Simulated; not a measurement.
# Which axis? Three views of BaAl₄

BaAl₄ (space group I4/mmm, No. 139), a = 4.472 Å and c = 11.126 Å. This is the relaxed structure, by LDA.

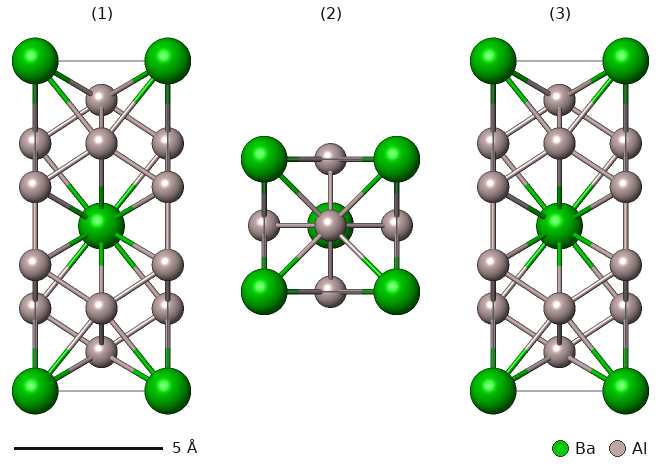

**Which panel looks down c?** Panel (2). Down c the outline of a tetragonal cell is a square, 4.47 Å on a side. The other two show rectangles of 4.47 by 11.13 Å.

Atoms that lie behind one another merge in such a view: the 27 balls drawn show at 17 places down a, 17 places down b and 9 places down c.

Run time: 17 s on 8 threads of Arm Neoverse V2, shared host (cell relaxation, LDA, BaAl4, 5 atoms, k-mesh 10×10×10, cutoff 770 eV).
